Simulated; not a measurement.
# SiC (P6_3mc): Si_C (site 2), q = +1

Aim: the structure, spin and electronic states of Si_C (site 2) in SiC (P6_3mc) with charge +1. The model is a cell of 108 host atoms with 1 C taken out and 1 Si put in.

Program: an electronic-structure code. Level of theory: plane-wave PAW DFT, r2SCAN; relaxation and single points of a defect supercell at fixed charge in a uniform background. Results are calculated unless marked as measured.

## 1. Starting point

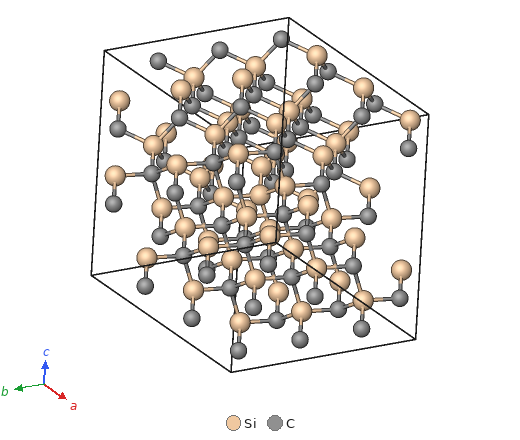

The cell as given, from a free direction (silicon light orange, carbon grey). Some periodic images of atoms are drawn too.

The cell holds 108 atoms: 55 Si and 53 C. Its edges and angles: a = 9.236 Å, b = 9.236 Å, c = 15.108 Å, α = 90.0°, β = 90.0°, γ = 120.0°. It derives from SiC (space group P6_3mc). Nearest the centre at fractional (0.667, 0.667, 0.374): Si104 at 0.00 Å, Si62 at 1.88 Å, Si98 at 1.88 Å, Si50 at 1.88 Å, Si101 at 1.89 Å, C70 at 3.08 Å, C106 at 3.08 Å, C58 at 3.08 Å. The cell carries charge +1.

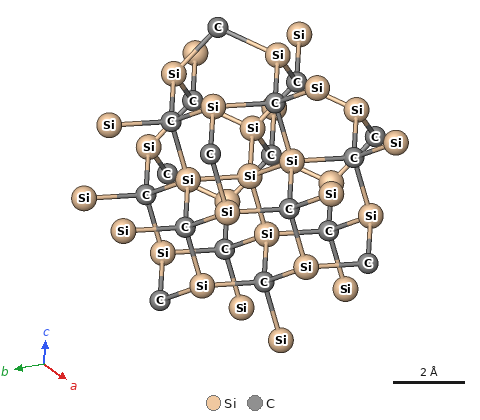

The atoms within 5 Å of the centre.

The host's dielectric constants go in as inputs: (7.09, 7.09, 7.35) for the electrons alone, (10.43, 10.43, 10.95) with the ions, computed on the host (DFPT, PBEsol, on the r2SCAN cell), and a cell off the functional's own equilibrium shifts the ionic part.

The cell's shortest repeat is 9.2 Å.

The total moment is held at 1 μB.

## 2. Relaxation, r2SCAN

Random displacements of about 0.05 Å break the site symmetry at the start, so that the relaxation can reach a distorted minimum if there is one. Forces are taken at one point at (¼, ¼, ¼). The cell holds 1 electron fewer than the neutral one, with a uniform background that keeps it neutral on the whole. The electron count is odd, so at least one spin is unpaired; this run locks the moment at 1 μB.

The input, qp1_M1.relax/input.yaml:

```yaml
crystal:
  lattice:
    - [9.23599493, 0.0, 0.0]
    - [-4.61799746, 7.99860624, 0.0]
    - [0.0, 0.0, 15.1078644]
  atoms:
    - { symbol: Si, position: [0.11111111, 0.22222222, 0.8329854] }
    - { symbol: Si, position: [0.22222222, 0.11111111, 0.3329854] }
[... 2 atom lines left out ...]
    - { symbol: Si, position: [0.0, 0.0, 0.49972248] }
[... 2 atom lines left out ...]
    - { symbol: C, position: [0.0, 0.0, 0.37436694] }
[... 5 atom lines left out ...]
    - { symbol: Si, position: [0.22222222, 0.44444444, 0.3329854] }
[... 7 atom lines left out ...]
    - { symbol: C, position: [0.22222222, 0.44444444, 0.20799668] }
    - { symbol: C, position: [0.22222222, 0.44444444, 0.54152848] }
[... 2 atom lines left out ...]
    - { symbol: Si, position: [0.22222222, 0.77777778, 0.3329854] }
[... 1 atom line left out ...]
    - { symbol: Si, position: [0.11111111, 0.88888889, 0.16650102] }
    - { symbol: Si, position: [0.0, 0.66666667, 0.49972248] }
[... 2 atom lines left out ...]
    - { symbol: C, position: [0.0, 0.66666667, 0.37436694] }
[... 1 atom line left out ...]
    - { symbol: C, position: [0.22222222, 0.77777778, 0.20799668] }
[... 3 atom lines left out ...]
    - { symbol: Si, position: [0.55555556, 0.11111111, 0.3329854] }
[... 1 atom line left out ...]
    - { symbol: Si, position: [0.44444444, 0.22222222, 0.16650102] }
[... 9 atom lines left out ...]
    - { symbol: Si, position: [0.55555556, 0.44444444, 0.3329854] }
    - { symbol: Si, position: [0.55555556, 0.44444444, 0.66650102] }
    - { symbol: Si, position: [0.44444444, 0.55555556, 0.16650102] }
    - { symbol: Si, position: [0.33333333, 0.33333333, 0.49972248] }
[... 2 atom lines left out ...]
    - { symbol: C, position: [0.33333333, 0.33333333, 0.37436694] }
[... 1 atom line left out ...]
    - { symbol: C, position: [0.55555556, 0.44444444, 0.20799668] }
    - { symbol: C, position: [0.55555556, 0.44444444, 0.54152848] }
[... 2 atom lines left out ...]
    - { symbol: Si, position: [0.55555556, 0.77777778, 0.3329854] }
    - { symbol: Si, position: [0.55555556, 0.77777778, 0.66650102] }
    - { symbol: Si, position: [0.44444444, 0.88888889, 0.16650102] }
    - { symbol: Si, position: [0.33333333, 0.66666667, 0.49972248] }
[... 2 atom lines left out ...]
    - { symbol: C, position: [0.33333333, 0.66666667, 0.37436694] }
[... 1 atom line left out ...]
    - { symbol: C, position: [0.55555556, 0.77777778, 0.20799668] }
    - { symbol: C, position: [0.55555556, 0.77777778, 0.54152848] }
[... 2 atom lines left out ...]
    - { symbol: Si, position: [0.88888889, 0.11111111, 0.3329854] }
[... 2 atom lines left out ...]
    - { symbol: Si, position: [0.66666667, 0.0, 0.49972248] }
[... 2 atom lines left out ...]
    - { symbol: C, position: [0.66666667, 0.0, 0.37436694] }
[... 1 atom line left out ...]
    - { symbol: C, position: [0.88888889, 0.11111111, 0.20799668] }
    - { symbol: C, position: [0.88888889, 0.11111111, 0.54152848] }
[... 2 atom lines left out ...]
    - { symbol: Si, position: [0.88888889, 0.44444444, 0.3329854] }
[... 1 atom line left out ...]
    - { symbol: Si, position: [0.77777778, 0.55555556, 0.16650102] }
    - { symbol: Si, position: [0.66666667, 0.33333333, 0.49972248] }
[... 2 atom lines left out ...]
    - { symbol: C, position: [0.66666667, 0.33333333, 0.37436694] }
[... 1 atom line left out ...]
    - { symbol: C, position: [0.88888889, 0.44444444, 0.20799668] }
    - { symbol: C, position: [0.88888889, 0.44444444, 0.54152848] }
[... 2 atom lines left out ...]
    - { symbol: Si, position: [0.88888889, 0.77777778, 0.3329854] }
    - { symbol: Si, position: [0.88888889, 0.77777778, 0.66650102] }
    - { symbol: Si, position: [0.77777778, 0.88888889, 0.16650102] }
    - { symbol: Si, position: [0.66666667, 0.66666667, 0.49972248] }
[... 2 atom lines left out ...]
    - { symbol: Si, position: [0.66666667, 0.66666667, 0.37436694] }
[... 1 atom line left out ...]
    - { symbol: C, position: [0.88888889, 0.77777778, 0.20799668] }
    - { symbol: C, position: [0.88888889, 0.77777778, 0.54152848] }
    - { symbol: C, position: [0.77777778, 0.88888889, 0.04152848] }
  host:
    repeats: [3, 3, 1]
    atoms:
      - { symbol: Si, position: [0.33333333, 0.66666667, 0.8329854] }
      - { symbol: Si, position: [0.66666667, 0.33333333, 0.3329854] }
      # ... 10 more atoms of the perfect host
total_charge: 1
basis:
  ecutwfc: 500
  xc_grid: 2
hamiltonian:
  xc: r2scan
  pseudopotentials: { kind: paw, paw: { folder: soft_1 } }
kpoints:
  mp_grid: { grid: [1, 1, 1], shift: [0.25, 0.25, 0.25] }
magnetization:
  spin_polarized: true
  initial_magnetization: 1
  spin_locking: { lock_magnetization: hard }
scf:
  occupations: { method: fixed }
  max_iter: 100
output:
  forces: true
  charged_corrections:
    epsilon: [7.09, 7.09, 7.35]
    static_epsilon: [10.43, 10.43, 10.95]
    defect_position: [0.666667, 0.666667, 0.374367]
relax:
  f_tol: 0.02
  max_steps: 80
  random_displacement: { amplitude: 0.05, seed: 248 }
checkpoint:
  write: "../qp1_M1.relax.run"
  compress: false
  write_wavefunctions: true
  write_every: 100000
```

The run is started by

```
$ dft run input.yaml --threads 8 --pin off --max-ram 15073MiB --backend cpu --events-out ev --progress --plain --runs-dir out
```

Numbers of over 12 decimals in the logs are rounded to 6 here.

The program printed:

```text
[... repeated set-up lines and file paths are left out, and long positions are rounded to six places ...]
Warning: This run holds its total moment fixed (magnetization.spin_locking.lock_magnetization: hard) and mixes its density by anderson or broyden (scf.mixing.algorithm, typed or taken by auto). [...]
Engine: dft, aarch64-unknown-linux-gnu
Pseudopotentials: kind: paw
Pseudopotential: Si, paw, valence charge 4, recommended cutoff 500 eV (meta_gga), soft_1/Si.paw
Pseudopotential: C, paw, valence charge 4, recommended cutoff 500 eV (meta_gga), soft_1/C.paw
Functional definition: r2SCAN
  parameter k0 = 0.174
  parameter k1 = 0.065
  parameter a1 = 4.9479
  exchange = r2scan_x(k0 = k0, k1 = k1, a1 = a1)
  correlation = r2scan_c
Crystal: 108 atoms, lattice volume = 1116.095 Å³
Basis set: ecut = 500 eV, 28399 PW (Γ), exchange–correlation on 144×144×240 points (8 copies of the dense FFT grid, shifted against one another)
Bands: 324, of which v1, the nominal top of the filled ones, is band 216 counted from 1 (215 counted from 0)
Symmetry: 1 space group operations
k-points: 1
Non-local potential: Si, projectors of the file, l = 0: 2, l = 1: 2, l = 2: 1
Non-local potential: C, projectors of the file, l = 0: 2, l = 1: 2, l = 2: 1
PAW form: soft (Blöchl's): semilocal exchange-correlation on the pseudo side does not see the compensation charge
PAW frozen core: Si, regenerated for the run's functional (the file was generated under x = pbe(κ = 0.804, μ = 0.219515), c = pbe(β = 0.066725))
PAW frozen core: C, regenerated for the run's functional (the file was generated under x = pbe(κ = 0.804, μ = 0.219515), c = pbe(β = 0.066725))
PAW one-centre angular grid: Si, 302 points (default); XC on 160 Gauss nodes
PAW one-centre angular grid: C, 302 points (default); XC on 219 of its mesh's 2255 points in the sphere
Initial density: superposition of atomic densities (chi_scale 0.1, normalization cell)
Starting moments: Σ|m| = 1 μB on 108 of 108 sites
Initial wavefunctions: pseudopotential atomic-orbital guess
Functional: x = r2scan, c = r2scan; τ floored in thin density (d = 2e-4 eV/Å³)
SCF iter   1: F=—  HF=-48592.755806 eV  |F-HF|=—  |Δ(HF+E_count)|=         —  Δρ=7.21e-2 (↑7.21e-2 ↓7.16e-2)  dr2=2.85e2  dr2_τ=7.34e0  dr2_m=3.51e-2  M=1.000 μB ∫|m|=1.008 μB  β_m=1.20  ethr=3.10e-3  ⟨swp⟩=5.0  Hψ=2224  notcnv=0  defer=206
preconditioner: auto → Resta (q_TF=auto, 2.328 Å⁻¹)  ε∞=3.9  [insulator: Δε(μ)=0.103 eV  Ē_g=13.656 eV  n_scr=244 (ndim 8)  ℏωp=23.1 eV  f_vac=0.000  ε∞_Penn≈3.9]
spin=Collinear: Resta preconditioning applied to the charge; magnetization (m = ρ↑ − ρ↓) channel mixes plain (no charge-response kernel on spin).
SCF iter   2: F=—  HF=-48536.675143 eV  |F-HF|=—  |Δ(HF+E_count)|=    5.61e1  Δρ=4.19e-2 (↑4.19e-2 ↓4.17e-2)  dr2=9.26e1  dr2_τ=3.96e-1  dr2_m=1.09e-2  M=1.000 μB ∫|m|=1.152 μB  β_m=1.20  ethr=3.10e-3  ⟨swp⟩=3.0  Hψ=1109  notcnv=0  defer=212  κ⁻¹=1.0e0(r=1)
SCF iter   3: F=—  HF=-48519.642945 eV  |F-HF|=—  |Δ(HF+E_count)|=    1.70e1  Δρ=1.60e-2 (↑1.60e-2 ↓1.60e-2)  dr2=8.49e0  dr2_τ=3.55e-2  dr2_m=6.53e-3  M=1.000 μB ∫|m|=1.289 μB  β_m=1.20  ethr=3.10e-3  ⟨swp⟩=3.0  Hψ=891  notcnv=0  defer=211  κ⁻¹=6.3e-2(r=2)
SCF iter   4: F=—  HF=-48520.299311 eV  |F-HF|=—  |Δ(HF+E_count)|=   6.56e-1  Δρ=1.04e-2 (↑1.04e-2 ↓1.03e-2)  dr2=2.82e0  dr2_τ=1.46e-2  dr2_m=6.21e-4  M=1.000 μB ∫|m|=1.225 μB  β_m=1.20  ethr=1.97e-3  ⟨swp⟩=3.0  Hψ=998  notcnv=0  defer=212  κ⁻¹=5.4e-3(r=3)
SCF iter   5: F=—  HF=-48520.714881 eV  |F-HF|=—  |Δ(HF+E_count)|=   4.16e-1  Δρ=2.68e-3 (↑2.38e-3 ↓2.68e-3)  dr2=3.41e-1  dr2_τ=1.32e-3  dr2_m=2.89e-3  M=1.000 μB ∫|m|=1.176 μB  β_m=1.20  ethr=6.54e-4  ⟨swp⟩=4.0  Hψ=777  notcnv=0  defer=212  κ⁻¹=3.2e-4(r=4)
SCF iter   6: F=—  HF=-48520.724858 eV  |F-HF|=—  |Δ(HF+E_count)|=   9.98e-3  Δρ=1.33e-3 (↑1.18e-3 ↓1.33e-3)  dr2=5.70e-2  dr2_τ=6.16e-4  dr2_m=6.44e-3  M=1.000 μB ∫|m|=1.192 μB  β_m=1.20  ethr=7.92e-5  ⟨swp⟩=4.0  Hψ=777  notcnv=0  defer=213  κ⁻¹=1.9e-4(r=5)
SCF iter   7: F=—  HF=-48520.741687 eV  |F-HF|=—  |Δ(HF+E_count)|=   1.68e-2  Δρ=7.02e-4 (↑5.73e-4 ↓7.02e-4)  dr2=2.26e-2  dr2_τ=1.13e-4  dr2_m=7.05e-4  M=1.000 μB ∫|m|=1.182 μB  β_m=1.20  ethr=1.32e-5  ⟨swp⟩=3.0  Hψ=774  notcnv=0  defer=213  κ⁻¹=4.9e-5(r=6)
SCF iter   8: F=—  HF=-48520.742707 eV  |F-HF|=—  |Δ(HF+E_count)|=   1.02e-3  Δρ=4.24e-4 (↑4.09e-4 ↓4.24e-4)  dr2=5.99e-3  dr2_τ=3.92e-5  dr2_m=8.83e-5  M=1.000 μB ∫|m|=1.183 μB  β_m=1.20  ethr=5.25e-6  ⟨swp⟩=3.5  Hψ=775  notcnv=0  defer=213  κ⁻¹=1.9e-5(r=7)
SCF iter   9: F=—  HF=-48520.743369 eV  |F-HF|=—  |Δ(HF+E_count)|=   6.63e-4  Δρ=1.60e-4 (↑1.59e-4 ↓1.60e-4)  dr2=7.24e-4  dr2_τ=4.18e-6  dr2_m=8.53e-6  M=1.000 μB ∫|m|=1.188 μB  β_m=1.20  ethr=1.39e-6  ⟨swp⟩=2.0  Hψ=985  notcnv=0  defer=213  κ⁻¹=2.3e-6(r=8)
SCF iter  10: F=—  HF=-48520.743613 eV  |F-HF|=—  |Δ(HF+E_count)|=   2.44e-4  Δρ=7.93e-5 (↑7.74e-5 ↓7.93e-5)  dr2=2.09e-4  dr2_τ=1.48e-6  dr2_m=3.17e-6  M=1.000 μB ∫|m|=1.184 μB  β_m=1.20  ethr=1.68e-7  ⟨swp⟩=2.0  Hψ=767  notcnv=0  defer=213  κ⁻¹=1.9e-6(r=8)
[...]
NSCF: frozen V_eff on 1 k-points
the band table was solved once a step of the walk had ended and its energy, with any forces and stress, was formed, with the checks that follow a solve (3393 applications of the Hamiltonian). They found nothing against the state; [...]
iter 1 solved again at ethr=3.27e-12 eV; its pass at ethr=3.10e-3 eV (dr2=1.41e-8 eV) is discarded
SCF iter   1: F=—  HF=-48528.951604 eV  |F-HF|=—  |Δ(HF+E_count)|=         —  Δρ=6.61e-7 (↑6.58e-7 ↓6.61e-7)  dr2=1.41e-8  dr2_τ=7.78e-11  dr2_m=1.93e-10  M=1.000 μB ∫|m|=1.129 μB  β_m=1.20  ethr=3.27e-12  ⟨swp⟩=1.0  Hψ=1800  notcnv=0
SCF iter   2: F=-48528.951604 eV  HF=-48528.951604 eV  |F-HF|=2.60e-9  |Δ(HF+E_count)|=   2.82e-9  Δρ=4.89e-7 (↑4.89e-7 ↓4.89e-7)  dr2=7.71e-9  dr2_τ=3.38e-11  dr2_m=4.10e-11  M=1.000 μB ∫|m|=1.129 μB  ethr=3.27e-12  ⟨swp⟩=3.0  Hψ=1411  notcnv=0
SCF 9 converged in 2 iterations: F = -48528.951604 eV  dr2 = 7.71e-9
NSCF: frozen V_eff on 1 k-points
the band table was solved once a step of the walk had ended and its energy, with any forces and stress, was formed, with the checks that follow a solve (2094 applications of the Hamiltonian). They found nothing against the state; [...]
SCF converged after 2 iterations
Stability not checked: this state was not tested for a lower state beside it, because the mixer in use, unlike msr1, does not test its closes by its own steps (another_mixer; see scf.mixing.algorithm and scf.lower_state_search)
Magnetization: 1.0000 μB (216.0000 up, 215.0000 down)
Absolute magnetization: 1.1324 μB (∫|ρ↑−ρ↓|, with the PAW one-centre terms)
Spin contamination: 0.0039 ħ² per cell (⟨S²⟩ above its minimum at these occupations)
Per-site moments (μB) at R_I (Å): [(-1.9714406817135346e-5, 0.775637), (0.00154537, 0.764281), (-2.613501654112299e-6, 0.775372), [... 105 left out ...]
Free energy (F): -48528.951604 eV
Harris-Foulkes:  -48528.951604 eV  (|F-HF|=2.60e-9)
Internal energy: -48528.951604 eV  (E = F + TS)
E sigma→0 (E₀):  -48528.951604 eV
Fermi energy:    9.444361 (↑ 9.408067, ↓ 9.444361) eV
--- Per-component energies (eV) ---
  E_band       = 1394.115744
  E_kinetic    = 7168.734508
  E_local      = -5102.805408  (includes V_loc(G=0)·N_el)
  E_nonlocal   = 2385.670664
  E_hartree    = 1747.001569
  E_xc         = -5482.420924
  E_vxc        = -6346.259257  (∫ρ·V_xc dr)
  E_paw        = -33892.415708  (= ΣΔE_a)
  E_vpaw       = -499.531858  (= ΣTr[D̂ρ^β])
  E_aug_tail   = 0.000817  (compensation charges beyond the density's cutoff)
  E_vtau       = 294.303356  (kinetic-family band-sum trace: ∫τ·v_τ [+ j·A + Jᵃ·Aᵃ] dr)
  E_ewald      = -15347.200286
  E_core_change = -5.516836  (= ΣΔE_core)
  E_smearing   = -0.000000  (= −TS)
  E_closure    = -0.000000  (closes the sum)
  E_deformation_potential = 18.196918  (in the stress; not in F)
  Σ components = -48528.951604   (vs F -48528.951604, Δ=0.00e0)
--- Forces (eV/Å), atoms counted from 1 ---
  atom   1  Si    -0.00050426    -0.00019269    -0.00112951
  atom   2  Si     0.00045040     0.00041206     0.00074855
  [... 47 atoms left out ...]
  atom  50  Si     0.00229834     0.00489947    -0.00037060
  [... 7 atoms left out ...]
  atom  58  C     -0.00026438    -0.00090242    -0.00230717
  [... 3 atoms left out ...]
  atom  62  Si    -0.00232660    -0.00050022     0.00421670
  [... 5 atoms left out ...]
  atom  68  C      0.00181409     0.00091729    -0.00151671
  [... 1 atom left out ...]
  atom  70  C      0.00369559    -0.00131768    -0.00020840
  [... 9 atoms left out ...]
  atom  80  C      0.00153126    -0.00117904    -0.00168237
  [... 17 atoms left out ...]
  atom  98  Si    -0.00213516    -0.00258407    -0.00122058
  [... 2 atoms left out ...]
  atom 101  Si    -0.00464178     0.00462403    -0.00056596
  [... 2 atoms left out ...]
  atom 104  Si     0.00088165    -0.00142298    -0.00573042
  [... 1 atom left out ...]
  atom 106  C      0.00054865     0.00086081    -0.00043360
  [... 2 atoms left out ...]
  max |Σ_I F_I| component: 4.66e-2 eV/Å
--- Charged-cell corrections in eV (Makov–Payne, q = +1.000 e, ε = [10.430, 10.430, 10.950]) ---
  F (periodic)     = -48528.951604  (uncorrected; the corrections below are reported, never added to it)
  E_corr1          = +0.166523  (monopole, q²α_M/2ε̄L, of the cell on which ε is isotropic)
  F Makov-Payne    = -48528.785081  (F + E_corr1; no measured alignment; for a localised charge, not one spread in a band: unchecked)
  no potential alignment in this run, which stands beside a crystal: run the host's input off dft write-host-input, and read the two finished runs by dft place-levels (neither reads a slab, a wire or a sheet, whose cell leaves a vacuum)
--- Band table (eV) ---
  k-point 0 ↑: bands = ["-6.4222", "-6.1121", "-5.9639", "-5.8823", [... 316 left out ...] "18.1497", "18.2008", "18.2230", "18.2442"]
  k-point 0 ↓: bands = ["-6.4059", "-6.1044", "-5.9430", "-5.8688", [... 316 left out ...] "18.1627", "18.2139", "18.2361", "18.2575"]
--- Relaxed structure (8 steps of the walk, 7 accepted, 0 SCFs on fresh bases) ---
  F+E_penalty+E_count = -48528.95160400 eV   max|allowed force component| = 5.294e-3 eV/Å
  atoms:
    - { symbol: Si, position: [0.111174, 0.221449, 0.832751] }
    - { symbol: Si, position: [0.221379, 0.111219, 0.332054] }
    [... 47 atoms left out ...]
    - { symbol: Si, position: [0.535594, 0.414033, 0.324809] }
    [... 7 atoms left out ...]
    - { symbol: C, position: [0.551747, 0.439259, 0.202886] }
    [... 3 atoms left out ...]
    - { symbol: Si, position: [0.538056, 0.794458, 0.323761] }
    [... 5 atoms left out ...]
    - { symbol: C, position: [0.329091, 0.666124, 0.374811] }
    [... 1 atom left out ...]
    - { symbol: C, position: [0.553294, 0.779196, 0.203132] }
    [... 9 atoms left out ...]
    - { symbol: C, position: [0.666520, 0.003543, 0.374853] }
    [... 17 atoms left out ...]
    - { symbol: Si, position: [0.918529, 0.796934, 0.324791] }
    [... 2 atoms left out ...]
    - { symbol: Si, position: [0.666358, 0.666241, 0.519422] }
    [... 2 atoms left out ...]
    - { symbol: Si, position: [0.666975, 0.665783, 0.376300] }
    [... 1 atom left out ...]
    - { symbol: C, position: [0.893356, 0.780778, 0.202833] }
    [... 2 atoms left out ...]
```

Run time: 6 min. Hardware: 8 threads of Arm Neoverse V1, shared host; peak memory 5.4 GiB; 47 min of CPU time.

Step by step:

```tsv
step	energy less that of the first step (eV)	largest force component (eV/Å)
1	0.0000	11.9910
2	-6.5586	2.4945
3	-8.0964	0.9339
4	-8.1736	0.4326
5	-7.1485	2.7752
6	-8.2072	0.0542
7	-8.2079	0.0248
8	-8.2079	0.0053
```

Relaxation step 5 was tried and not accepted.

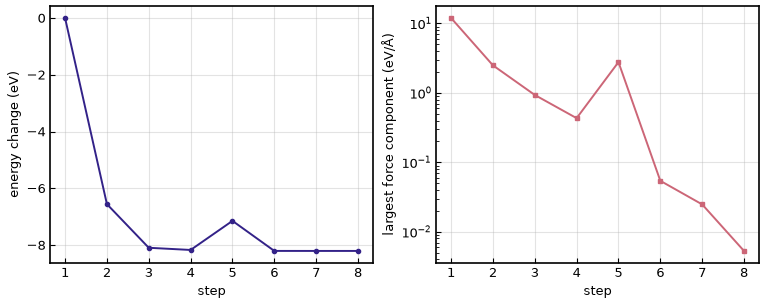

Energy and largest force along the relaxation.

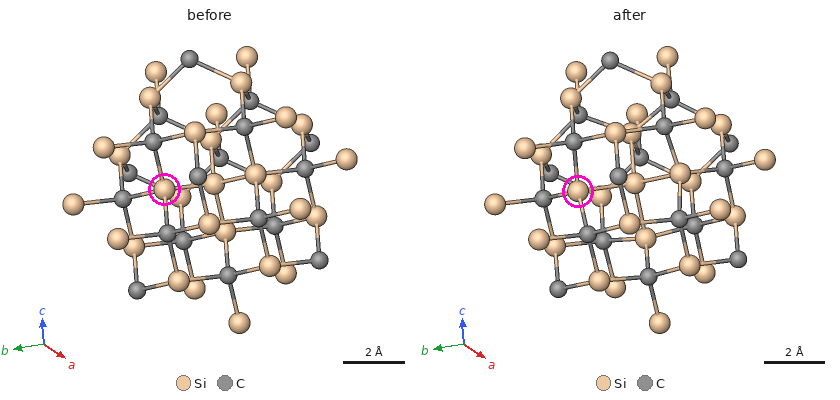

Before and after: the atoms that start within 5 Å of the centre. Si62, which moves most, is ringed if it is among them.

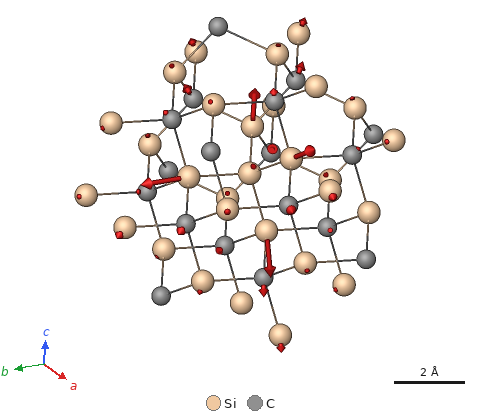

Displacements in the relaxation from the typed sites near the centre, exaggerated, the mean shift taken out; the longest in the cell stands for 0.31 Å.

The atoms that moved most (Å, from the sites as typed, ahead of the random displacement, the mean shift of all atoms taken out):

```tsv
atom	dx	dy	dz	length
Si62	-0.236	0.136	-0.137	0.305
Si101	0.002	-0.001	0.300	0.300
Si50	-0.041	-0.241	-0.122	0.273
Si98	0.188	0.156	-0.122	0.273
C59	-0.006	-0.046	0.081	0.093
C107	0.036	0.028	0.080	0.093
C71	-0.038	0.022	0.076	0.088
C106	0.030	0.026	-0.076	0.086
```

The largest force component ends at 0.0053 eV/Å, within the tolerance of 0.02 eV/Å. The energy fell by 8.21 eV, counted from the randomly displaced start.

Neighbours of Si104 at the end:

```tsv
atom	distance (Å)
Si98	2.158
Si50	2.159
Si101	2.162
Si62	2.208
C92	3.088
C32	3.089
C80	3.122
C68	3.122
C8	3.131
C56	3.133
C107	3.151
C59	3.152
C71	3.156
```

(Part 1 of 2 ends here.)

[Logs are printed without paths, hosts, clocks, repeated set-up lines and the standing remarks that a program may print on its own settings, such as how far it seeks lower states.]

[Hosts, paths, dates, database ids (printed as entryN), source tags and the programs' standing remarks are cut or masked in the printed files.]

[A defect's name tells the site on which it was built; relaxed atoms can leave that site.]

[For some hosts the program warned that the k-mesh of the response run may be too coarse for force constants and the static dielectric constant; such warnings are not shown here.]
